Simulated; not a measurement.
# SiH₂ (singlet): one geometry, many settings

Aim: run SiH₂ (singlet) at one geometry under a spread of methods and options, and see what each costs and gives.

Method: the settings change from run to run; program: unnamed code, Gaussian basis.

17 further runs of the same task are left out: 6 that didn't finish, 11 set aside as unsound or not needed.

### 1 The system

The geometry is a PBE0/def2-TZVPD stationary point (not a proven minimum) of the parent state, kept for this charge and spin.

3 atoms, charge 0, spin multiplicity 1.

Atoms are counted from 1 here; the program's logs count them from 0.

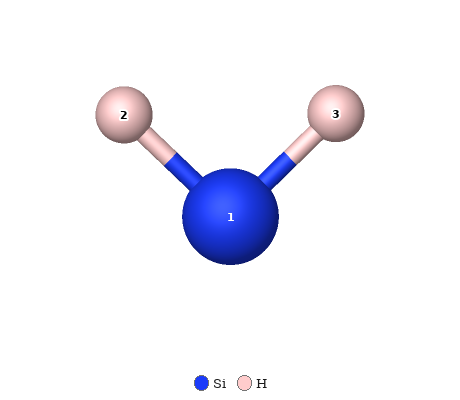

The geometry (silicon blue, hydrogen pink); atoms are numbered from 1 in the order of the file.

### 2 CASCI(2,7)/6-31G*

Contents of in.yaml:

```yaml
crystal:
  periodic: [false, false, false]
  atoms:
    - {symbol: Si, position_ang: [0.000000, -0.072260, 0.000000]}
    - {symbol: H, position_ang: [0.000000, 1.006740, 1.115800]}
    - {symbol: H, position_ang: [0.000000, 1.006740, -1.115800]}
basis:
  gaussian: {orbitals: "6-31G*"}
correlation: {active_space: {window: {electrons: 2, orbitals: 7}, fixed_orbitals: true}}
output: {forces: true}
```

Started as:

```bash
> dft run in.yaml --threads 1 --pin off --events-out ev --progress --plain --max-ram 2393MiB
```

Output:

```text
Functional definition: HF
  name "HF"
  cite "Fock, Z. Phys. 61, 126 (1930) doi:10.1007/BF01340294"
  parent pbe
  exchange = exact_x
  correlation = 0
229 factors; integrals over basis functions are off by at most 7.2e-4 eV
mean field evaluation 1: about -7890.9972 eV, gradient 6.6e0 eV
mean field evaluation 2: about -7890.9991 eV, gradient 6.6e0 eV
mean field evaluation 4: about -7891.2628 eV, gradient 3.4e-1 eV
mean field evaluation 8: about -7891.2638 eV, gradient 1.2e-6 eV
mean field -7891.26375061 eV, -289.9985939441 hartree, gradient 1.4e-6 eV, S^2 0.000000; 0 other end points of the search recorded, 0 dependent functions left out
reference -7891.26375061 eV, -289.9985939441 hartree; 8, 8 occupied and 15, 15 virtual orbitals, 229 factors
state -7891.58514557 eV, -290.0104049912 hartree
the calculation of the forces begins
Total energy: -7891.58514557 eV, -290.0104049912 hartree
Atom 0 at     0.000000    -0.072260     0.000000 Å, force     0.000000     1.033825     0.000000 eV/Å
Atom 1 at     0.000000     1.006740     1.115800 Å, force     0.000000    -0.516912    -0.496520 eV/Å
Atom 2 at     0.000000     1.006740    -1.115800 Å, force     0.000000    -0.516912     0.496520 eV/Å
Dipole moment:     0.000000     0.042578    -0.000000 e Å
```

Run time: 0.12 s. Hardware: 1 thread of Arm Neoverse V2, shared host.

From the report: 21 determinants; active occupations 1.95, 0.02, 0.02, 0.01, 0.00, 0.00, 0.00.

### 3 CCSD on UHF/def2-mTZVP

Changes to in.yaml since step 2:

```diff
@@ -7,4 +7,6 @@
 basis:
-  gaussian: {orbitals: "6-31G*"}
-correlation: {active_space: {window: {electrons: 2, orbitals: 7}, fixed_orbitals: true}}
+  gaussian: {orbitals: def2-mTZVP}
+magnetization: {spin_polarized: true, initial_magnetization: 0}
+correlation: {method: ccsd, electrons: valence}
+scf: {omitted_lower_state_checks: [cluster_reference]}
 output: {forces: true}
```

The command is unchanged.

Output, cut to the lines that bear on the results:

```text
Functional definition: HF
  name "HF"
  cite "Fock, Z. Phys. 61, 126 (1930) doi:10.1007/BF01340294"
  parent pbe
[...]
255 factors; integrals over basis functions are off by at most 6.1e-4 eV
[...]
mean field -7891.77185413 eV, -290.0172664044 hartree, gradient 2.7e-6 eV, S^2 0.315612; 4 other end points of the search recorded, 0 dependent functions left out
5 core orbitals not correlated: weight in the atoms' cores, before any rotation towards them, 1.000 or more for the frozen orbitals, at most 0.000 for the correlated occupied ones
reference -7891.77185413 eV, -290.0172664044 hartree; 3, 3 occupied and 20, 20 virtual orbitals, 255 factors
second order -1.68904130 eV of doubles, -0.00000000 eV of singles
cycle   1  -2.07941110 eV  change   -3.9e-1 eV  update   6.1e-2
[...]
cycle  15  -2.44701518 eV  change    2.1e-7 eV  update   3.0e-7
[...]
Total energy: -7894.21886931 eV, -290.1071925535 hartree
Atom 0 at     0.000000    -0.072260     0.000000 Å, force     0.000000     0.475169     0.000000 eV/Å
Atom 1 at     0.000000     1.006740     1.115800 Å, force    -0.000000    -0.237585    -0.229879 eV/Å
Atom 2 at     0.000000     1.006740    -1.115800 Å, force    -0.000000    -0.237585     0.229879 eV/Å
Dipole moment:    -0.000000     0.012741     0.000000 e Å
Checks for a lower state left out: cluster_reference
```

Wall time 0.51 s (1 thread of Arm Neoverse V2, shared host).

From the report: ⟨S²⟩ of the determinant 0.316 (pure singlet: 0.00); correlation -2.4470 eV; T1 0.101; largest double amplitude 0.11.

### 4 MRCISD+Q(6,4)/STO-3G

Contents of in.yaml:

```yaml
crystal:
  periodic: [false, false, false]
  atoms:
    - {symbol: Si, position_ang: [0.000000, -0.072260, 0.000000]}
    - {symbol: H, position_ang: [0.000000, 1.006740, 1.115800]}
    - {symbol: H, position_ang: [0.000000, 1.006740, -1.115800]}
basis:
  gaussian: {orbitals: STO-3G}
correlation: {method: fic_mrcisd_q, electrons: outside_noble_gas, active_space: {window: {electrons: 6, orbitals: 4}, states: [{multiplicity: 1, weights: [0.5, 1, 0.5, 0.5]}]}}
scf: {lower_state_search: off}
```

The command is unchanged.

Output, cut to the lines that bear on the results:

```text
Functional definition: HF
  name "HF"
  cite "Fock, Z. Phys. 61, 126 (1930) doi:10.1007/BF01340294"
  parent pbe
[...]
163 factors; integrals over basis functions are off by at most 2.5e-8 eV
[...]
mean field -7800.39521078 eV, -286.6592366983 hartree, gradient 1.2e-6 eV, S^2 0.000000; 0 other end points of the search recorded, 0 dependent functions left out
reference -7800.39521078 eV, -286.6592366983 hartree; 8, 8 occupied and 3, 3 virtual orbitals, 163 factors
state -7800.67514794 eV, -286.6695241991 hartree
state -7796.66920634 eV, -286.5223085609 hartree
state -7793.69504219 eV, -286.4130100442 hartree
state -7792.24223451 eV, -286.3596203467 hartree
contracted CI cycle   1: correlation 0.00000000 eV, 0.0000000000 hartree, residual 6.12e0 eV
contracted CI cycle   2: correlation -1.16812029 eV, -0.0429276290 hartree, residual 1.21e0 eV
[...]
contracted CI cycle   1: correlation 0.00000000 eV, 0.0000000000 hartree, residual 6.31e0 eV
contracted CI cycle   2: correlation -1.36814243 eV, -0.0502783070 hartree, residual 1.60e0 eV
contracted CI cycle   3: correlation -1.43354828 eV, -0.0526819275 hartree, residual 2.59e-1 eV
contracted CI cycle   4: correlation -1.43590078 eV, -0.0527683804 hartree, residual 8.06e-2 eV
contracted CI cycle   5: correlation -1.43623811 eV, -0.0527807770 hartree, residual 3.63e-2 eV
contracted CI cycle   6: correlation -1.43629785 eV, -0.0527829724 hartree, residual 6.37e-3 eV
contracted CI cycle   7: correlation -1.43629942 eV, -0.0527830301 hartree, residual 1.62e-3 eV
contracted CI cycle   8: correlation -1.43629950 eV, -0.0527830330 hartree, residual 3.46e-4 eV
state -7792.24223451 eV, -286.3596203467 hartree; corrected -7793.75711482 eV, -286.4152911713 hartree
Total energy: -7797.67204873 eV, -286.5591623390 hartree
Checks for a lower state left out: stability, starts, cluster_reference, orbital_swaps, neighbouring_geometries, increment
```

Wall time 0.24 s (1 thread of Arm Neoverse V2, shared host).

From the report: 6 determinants; active occupations (of the averaged states) 1.99, 1.79, 1.21, 1.01.

### 5 CASSCF(6,4)/cc-pVDZ

Contents of in.yaml:

```yaml
crystal:
  periodic: [false, false, false]
  atoms:
    - {symbol: Si, position_ang: [0.000000, -0.072260, 0.000000]}
    - {symbol: H, position_ang: [0.000000, 1.006740, 1.115800]}
    - {symbol: H, position_ang: [0.000000, 1.006740, -1.115800]}
basis:
  gaussian: {orbitals: cc-pVDZ}
hamiltonian: {pseudopotentials: {relativity: none}}
correlation: {active_space: {window: {electrons: 6, orbitals: 4}, states: [{multiplicity: 1, weights: [1, 1, 1]}, {multiplicity: 3, weights: [1]}], root: 2}}
scf: {lower_state_search: off}
```

The command is unchanged.

Output, cut to the lines that bear on the results:

```text
Functional definition: HF
  name "HF"
  cite "Fock, Z. Phys. 61, 126 (1930) doi:10.1007/BF01340294"
  parent pbe
[...]
515 factors; integrals over basis functions are off by at most 1.7e-7 eV
[...]
mean field -7891.79008901 eV, -290.0179365237 hartree, gradient 9.0e-7 eV, S^2 0.000000; 0 other end points of the search recorded, 0 dependent functions left out
reference -7891.79008901 eV, -290.0179365237 hartree; 8, 8 occupied and 20, 20 virtual orbitals, 515 factors
state -7892.01817163 eV, -290.0263184053 hartree
state -7889.09256112 eV, -289.9188042020 hartree
state -7886.61864026 eV, -289.8278892874 hartree
state -7890.87534495 eV, -289.9843202996 hartree
Total energy: -7886.61864026 eV, -289.8278892874 hartree
Checks for a lower state left out: stability, starts, cluster_reference, orbital_swaps, neighbouring_geometries, increment
```

Wall time 0.18 s (1 thread of Arm Neoverse V2, shared host).

From the report: 16 determinants; active occupations (of the averaged states) 1.99, 1.75, 1.49, 0.76.

### 6 CCSD(T)/aug-cc-pVDZ

Contents of in.yaml:

```yaml
crystal:
  periodic: [false, false, false]
  atoms:
    - {symbol: Si, position_ang: [0.000000, -0.072260, 0.000000]}
    - {symbol: H, position_ang: [0.000000, 1.006740, 1.115800]}
    - {symbol: H, position_ang: [0.000000, 1.006740, -1.115800]}
basis:
  gaussian: {orbitals: aug-cc-pVDZ}
magnetization: {spin_polarized: false}
hamiltonian: {xc: {name: r2SCAN}}
correlation: {method: ccsd_t, electrons: all}
```

The command is unchanged.

Output, cut to the lines that bear on the results:

```text
Functional definition: r2SCAN
  name "r2SCAN"
  cite "Furness, Kaplan, Ning, Perdew & Sun, J. Phys. Chem. Lett. 11, 8208 (2020) doi:10.1021/acs.jpclett.0c02405"
  cite "Furness, Kaplan, Ning, Perdew & Sun, J. Phys. Chem. Lett. 11, 9248 (2020) doi:10.1021/acs.jpclett.0c03077"
  parent r2scan
[...]
446 factors; integrals over basis functions are off by at most 9.0e-4 eV
[...]
mean field -7906.81062499 eV, -290.5699310397 hartree, gradient 9.1e-7 eV, S^2 0.000000; 0 other end points of the search recorded, 0 dependent functions left out; unrestricted orbitals would lower it
reference -7891.64506542 eV, -290.0126070051 hartree; 8, 8 occupied and 37, 37 virtual orbitals, 446 factors
second order -2.85014418 eV of doubles, -0.12780342 eV of singles
cycle   1  -3.45764355 eV  change   -4.8e-1 eV  update   6.0e-2
[...]
cycle   9  -3.67861721 eV  change    1.7e-5 eV  update   1.3e-5
perturbative correction -0.08844008 eV, -0.0032501130 hartree
Total energy: -7895.41212271 eV, -290.1510438070 hartree
```

Run time: 1.6 s. Hardware: 1 thread of Arm Neoverse V2, shared host.

From the report: correlation -3.7671 eV; T1 0.009; largest double amplitude 0.08. The orbitals are Kohn-Sham ones, so correlation energy and T1 don't compare with those on Hartree-Fock orbitals.

### 7 MP2 on RHF/def2-SVP

Changes to in.yaml since step 6:

```diff
@@ -7,5 +7,6 @@
 basis:
-  gaussian: {orbitals: aug-cc-pVDZ}
+  gaussian: {orbitals: def2-SVP}
 magnetization: {spin_polarized: false}
-hamiltonian: {xc: {name: r2SCAN}}
-correlation: {method: ccsd_t, electrons: all}
+correlation: {method: mp2, electrons: all}
+accuracy: high
+output: {forces: true}
```

Launched as before.

Output, cut to the lines that bear on the results:

```text
Functional definition: HF
  name "HF"
  cite "Fock, Z. Phys. 61, 126 (1930) doi:10.1007/BF01340294"
  parent pbe
[...]
484 factors; integrals over basis functions are off by at most 3.1e-9 eV
[...]
mean field -7889.24594373 eV, -289.9244409091 hartree, gradient 3.9e-8 eV, S^2 0.000000; 0 other end points of the search recorded, 0 dependent functions left out; unrestricted orbitals would lower it
[...]
reference -7889.24594373 eV, -289.9244409091 hartree; 8, 8 occupied and 20, 20 virtual orbitals, 484 factors
second order -2.59253160 eV of doubles, -0.00000000 eV of singles
[...]
Total energy: -7891.83847533 eV, -290.0197146880 hartree
Atom 0 at     0.000000    -0.072260     0.000000 Å, force    -0.000000     0.811184    -0.000000 eV/Å
Atom 1 at     0.000000     1.006740     1.115800 Å, force     0.000000    -0.405592    -0.410364 eV/Å
Atom 2 at     0.000000     1.006740    -1.115800 Å, force     0.000000    -0.405592     0.410364 eV/Å
Dipole moment:    -0.000000     0.038666     0.000000 e Å
```

It took 0.21 s on 1 thread of Arm Neoverse V2, shared host.

### 8 CISD/pcseg-2

Contents of in.yaml:

```yaml
crystal:
  periodic: [false, false, false]
  atoms:
    - {symbol: Si, position_ang: [0.000000, -0.072260, 0.000000]}
    - {symbol: H, position_ang: [0.000000, 1.006740, 1.115800]}
    - {symbol: H, position_ang: [0.000000, 1.006740, -1.115800]}
basis:
  gaussian: {orbitals: pcseg-2}
correlation: {active_space: {ras: {orbitals: [8, 0, 54], electrons: 16, max_holes: 2, max_particles: 2}, fixed_orbitals: true}}
accuracy: high
scf: {lower_state_search: full}
```

The command is unchanged.

Output:

```text
Functional definition: HF
  name "HF"
  cite "Fock, Z. Phys. 61, 126 (1930) doi:10.1007/BF01340294"
  parent pbe
  exchange = exact_x
  correlation = 0
989 factors; integrals over basis functions are off by at most 3.4e-9 eV
mean field evaluation 1: about -7891.5555 eV, gradient 7.8e0 eV
mean field evaluation 2: about -7891.5553 eV, gradient 7.8e0 eV
mean field evaluation 4: about -7891.9251 eV, gradient 5.2e-1 eV
mean field evaluation 8: about -7891.9270 eV, gradient 9.0e-4 eV
mean field -7891.92698277 eV, -290.0229672766 hartree, gradient 5.5e-8 eV, S^2 0.000000; 0 other end points of the search recorded, 0 dependent functions left out
reference -7891.92698277 eV, -290.0229672766 hartree; 8, 8 occupied and 54, 54 virtual orbitals, 989 factors
state -7896.95174533 eV, -290.2076238946 hartree
Total energy: -7896.95174533 eV, -290.2076238946 hartree
```

It took 3.2 s on 1 thread of Arm Neoverse V2, shared host.

From the report: 71,131 determinants.

### 9 MP2 on UHF/STO-3G

Contents of in.yaml:

```yaml
crystal:
  periodic: [false, false, false]
  atoms:
    - {symbol: Si, position_ang: [0.000000, -0.072260, 0.000000]}
    - {symbol: H, position_ang: [0.000000, 1.006740, 1.115800]}
    - {symbol: H, position_ang: [0.000000, 1.006740, -1.115800]}
basis:
  gaussian: {orbitals: STO-3G}
magnetization: {spin_polarized: true, initial_magnetization: 0}
correlation: {method: mp2, electrons: outside_noble_gas}
```

Same command.

Output:

```text
Functional definition: HF
  name "HF"
  cite "Fock, Z. Phys. 61, 126 (1930) doi:10.1007/BF01340294"
  parent pbe
  exchange = exact_x
  correlation = 0
116 factors; integrals over basis functions are off by at most 1.1e-5 eV
mean field evaluation 1: about -7800.1095 eV, gradient 5.0e0 eV
mean field evaluation 2: about -7800.1159 eV, gradient 4.9e0 eV
mean field evaluation 4: about -7800.3948 eV, gradient 2.1e-1 eV
mean field evaluation 8: about -7800.3952 eV, gradient 5.0e-6 eV
mean field evaluation 16: about -7800.4033 eV, gradient 2.4e-6 eV
mean field evaluation 32: about -7800.3998 eV, gradient 1.3e-1 eV
mean field -7800.40330407 eV, -286.6595341213 hartree, gradient 2.4e-6 eV, S^2 0.110768; 4 other end points of the search recorded, 0 dependent functions left out
5 core orbitals not correlated: weight in the atoms' cores, before any rotation towards them, 1.000 or more for the frozen orbitals, at most 0.000 for the correlated occupied ones
reference -7800.40330407 eV, -286.6595341213 hartree; 3, 3 occupied and 3, 3 virtual orbitals, 116 factors
second order -0.89989014 eV of doubles, -0.00000000 eV of singles
Total energy: -7801.30319421 eV, -286.6926044740 hartree
```

It took 0.06 s on 1 thread of Arm Neoverse V2, shared host.

From the report: ⟨S²⟩ of the determinant 0.111 (pure singlet: 0.00).

### 10 CCSD on UHF/def2-SVPD

Changes to in.yaml since step 9:

```diff
@@ -7,4 +7,4 @@
 basis:
-  gaussian: {orbitals: STO-3G}
+  gaussian: {orbitals: def2-SVPD}
 magnetization: {spin_polarized: true, initial_magnetization: 0}
-correlation: {method: mp2, electrons: outside_noble_gas}
+correlation: {method: ccsd, electrons: all}
```

Launched as before.

Output, cut to the lines that bear on the results:

```text
Functional definition: HF
  name "HF"
  cite "Fock, Z. Phys. 61, 126 (1930) doi:10.1007/BF01340294"
  parent pbe
[...]
390 factors; integrals over basis functions are off by at most 1.2e-3 eV
[...]
mean field -7889.39262160 eV, -289.9298312215 hartree, gradient 5.8e-6 eV, S^2 0.404507; 4 other end points of the search recorded, 0 dependent functions left out
determinant -7889.39262160 eV, -289.9298312215 hartree, with singles and doubles -7892.81236401 eV, -290.0555044371 hartree
determinant -7887.85431229 eV, -289.8732993968 hartree, with singles and doubles -7891.19956444 eV, -289.9962351460 hartree
determinant -7889.28783451 eV, -289.9259803669 hartree, with singles and doubles -7892.84555599 eV, -290.0567242199 hartree
determinant -7889.39262160 eV, -289.9298312215 hartree, with singles and doubles -7892.81566905 eV, -290.0556258952 hartree
determinant -7889.28783451 eV, -289.9259803669 hartree, with singles and doubles -7892.82605625 eV, -290.0560076175 hartree
reference -7889.28783451 eV, -289.9259803669 hartree; 8, 8 occupied and 32, 32 virtual orbitals, 390 factors
second order -2.76510027 eV of doubles, -0.00000000 eV of singles
cycle   1  -3.53822134 eV  change    4.0e-7 eV  update   1.5e-6
Total energy: -7892.82605585 eV, -290.0560076027 hartree
```

Wall time 3.1 s (1 thread of Arm Neoverse V2, shared host).

From the report: ⟨S²⟩ of the determinant 0.000 (pure singlet: 0.00); correlation -3.5382 eV; T1 0.009; largest double amplitude 0.11.

### 11 The runs in one table

| level | correlated | functions | energy (eV) | time |
| --- | --- | --- | --- | --- |
| CASCI(2,7)/6-31G* |  | 23 | -7891.5851 | 0.12 s |
| CCSD on UHF/def2-mTZVP | valence | 28 | -7894.2189 | 0.51 s |
| MRCISD+Q(6,4)/STO-3G (mean of several states) | outside noble gas | 11 | -7797.6720 | 0.24 s |
| CASSCF(6,4)/cc-pVDZ (excited root 2 of an average) |  | 28 | -7886.6186 | 0.18 s |
| CCSD(T)/aug-cc-pVDZ (on r2SCAN orbitals) | all | 45 | -7895.4121 | 1.6 s |
| MP2 on RHF/def2-SVP | all | 28 | -7891.8385 | 0.21 s |
| CISD/pcseg-2 | all | 62 | -7896.9517 | 3.2 s |
| MP2 on UHF/STO-3G | outside noble gas | 11 | -7801.3032 | 0.06 s |
| CCSD on UHF/def2-SVPD | all | 40 | -7892.8261 | 3.1 s |

### 12 Results

| quantity | value |
| --- | --- |
| runs | 9 |
| quickest | MP2 on UHF/STO-3G, 0.06 s |
| slowest | CISD/pcseg-2, 3.2 s |

Total energies in different bases, with other cores or another treatment of relativity can't be set against each other. CISD/pcseg-2 took 54 times as long as MP2 on UHF/STO-3G; the jobs differ in more than the method.
